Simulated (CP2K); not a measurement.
Input

```
&GLOBAL
  PROJECT c_scf
  RUN_TYPE ENERGY_FORCE
  PRINT_LEVEL LOW
&END GLOBAL
&FORCE_EVAL
  METHOD QS
  STRESS_TENSOR ANALYTICAL
  &DFT
    BASIS_SET_FILE_NAME BASIS_MOLOPT_UZH
    POTENTIAL_FILE_NAME POTENTIAL_UZH
    &MGRID
      CUTOFF 450
      REL_CUTOFF 60
      NGRIDS 5
    &END MGRID
    &QS
      METHOD GPW
      EPS_DEFAULT 1.0E-10
    &END QS
    &KPOINTS
      SCHEME MONKHORST-PACK 13 13 13
      GAMMA_CENTERED T
      SYMMETRY T
      SYMMETRY_BACKEND SPGLIB
    &END KPOINTS
    &SCF
      SCF_GUESS ATOMIC
      EPS_SCF 1.0E-6
      MAX_SCF 100
      ADDED_MOS 10
      CHOLESKY OFF
      EPS_EIGVAL 1.0E-7
      &DIAGONALIZATION ON
        ALGORITHM STANDARD
      &END DIAGONALIZATION
      &MIXING ON
        METHOD BROYDEN_MIXING
        ALPHA 0.4
        BETA 1.5
        NBUFFER 8
      &END MIXING
      &SMEAR ON
        METHOD GAUSSIAN
        SIGMA [eV] 0.017
      &END SMEAR
    &END SCF
    &XC
      &XC_FUNCTIONAL
        &GGA_X_PBE
        &END GGA_X_PBE
        &GGA_C_PBE
        &END GGA_C_PBE
      &END XC_FUNCTIONAL
    &END XC
    &PRINT
      &KPOINTS ON
      &END KPOINTS
      &MULLIKEN ON
      &END MULLIKEN
      &MO ON
        ENERGIES T
        OCCUPATION_NUMBERS T
        &EACH
          QS_SCF 0
        &END EACH
        ADD_LAST NUMERIC
      &END MO
      &E_DENSITY_CUBE ON
        STRIDE 1
      &END E_DENSITY_CUBE
      &V_HARTREE_CUBE ON
        STRIDE 1
      &END V_HARTREE_CUBE
      &ELF_CUBE ON
        STRIDE 1
      &END ELF_CUBE
    &END PRINT
  &END DFT
  &SUBSYS
    &CELL
      ABC 2.5220660407 2.5220660408 2.5220660407
      ALPHA_BETA_GAMMA 59.9999999986 59.9999999991 59.9999999994
      PERIODIC XYZ
    &END CELL
    &COORD
      SCALED
      C   0.7500000000 0.7500000000 0.7500000000
      C   0.5000000000 0.5000000000 0.5000000000
    &END COORD
    &KIND C
      BASIS_SET TZVP-MOLOPT-PBE-GTH-q4
      POTENTIAL GTH-PBE-q4
    &END KIND
    &PRINT
      &ATOMIC_COORDINATES ON
      &END ATOMIC_COORDINATES
      &CELL ON
      &END CELL
      &SYMMETRY ON
      &END SYMMETRY
    &END PRINT
  &END SUBSYS
  &PRINT
    &FORCES ON
    &END FORCES
    &STRESS_TENSOR ON
    &END STRESS_TENSOR
  &END PRINT
&END FORCE_EVAL
```

Run with:

```sh
OMP_NUM_THREADS=1 cp2k.psmp -i c_scf.inp -o c_scf.out
```

Below, planes, directions and counts refer to the conventional cell (a = 3.57 Å, b = 3.57 Å, c = 3.57 Å, α = 90.00°, β = 90.00°, γ = 90.00°).

Space group Fd-3m; computed pressure about 4 GPa in this cell.

Theory: CP2K, Kohn-Sham DFT of a periodic cell, PBE, GTH-PBE with UZH-TZVP basis.

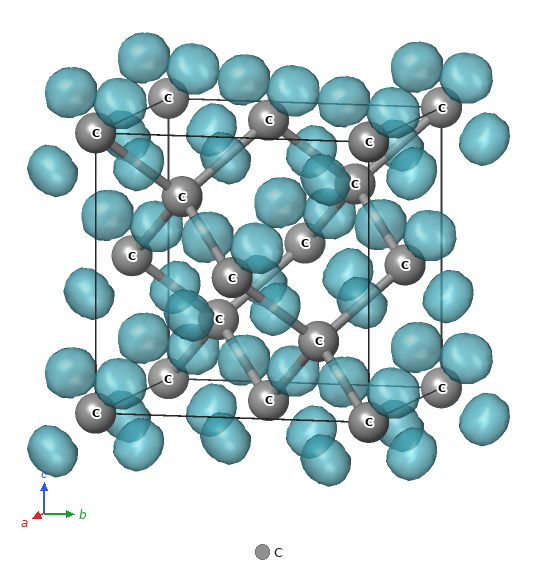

C. Isosurface of the ELF at 0.85 (cyan), seen slightly off an axis. Only the valence region is drawn (cores and ρ < 0.01 e/Å³ removed). Sticks mark near contacts.

Core electrons are replaced by pseudopotentials, and the valence fields are smoothed inside the atomic spheres.

Q: What do the ELF domains correspond to?

A: The ELF exceeds this value in 16 regions between bonded C–C atoms (shared pairs), counted in one cell of 8 atoms. Regions shared between cells count once.

Values along the shortest contacts:
C–C (1.54 Å): the ELF peaks at about 0.95 between the atoms, as expected for a covalent bond.

Q: Does the calculation make it a metal, or give it a gap?

A: It is gapped, with a Kohn–Sham gap of 4.5 eV on the k-point mesh (the band edges may lie off the mesh, which would make the gap smaller).

Time and hardware: the PBE single point behind this (2 atoms in its input) took 59 s on one thread of Arm Neoverse V2. The host was shared with other jobs, which can slow a run.
